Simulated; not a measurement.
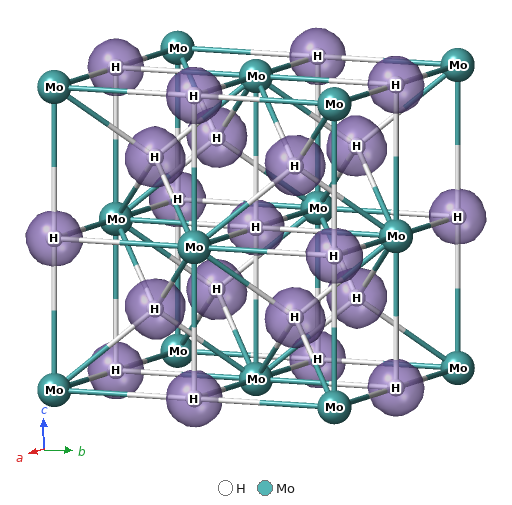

The picture shows: MoH$_{3}$. Isosurface of the ELF at 0.85 (purple), seen slightly off an axis. Only the valence region is drawn (cores and ρ < 0.01 e/Å³ removed). Sticks mark near contacts.

Space group Fm-3m; a structure generated by program, which may or may not match a known phase; computed without spin polarisation.

Level of theory: DFT PBE, scalar-relativistic, plane waves, PAW.

Question: Describe the localisation domains.

Answer: At this value the surface marks out twelve regions around hydrogen nuclei, counted in one cell of 16 atoms. Any copies at cell faces, edges or corners count once.

Values along the shortest contacts:
Mo–H (1.96 Å): the ELF climbs to about 1 towards the hydrogen. Mo–H (2.26 Å): the ELF climbs to about 0.95 towards the hydrogen.

The PBE cell relaxation behind this (4 atoms in its input) needed 7 s on one thread of AMD EPYC 9R05 (Zen 5), with a peak memory of 0.54 GiB. The host was shared, and the program was a development build.
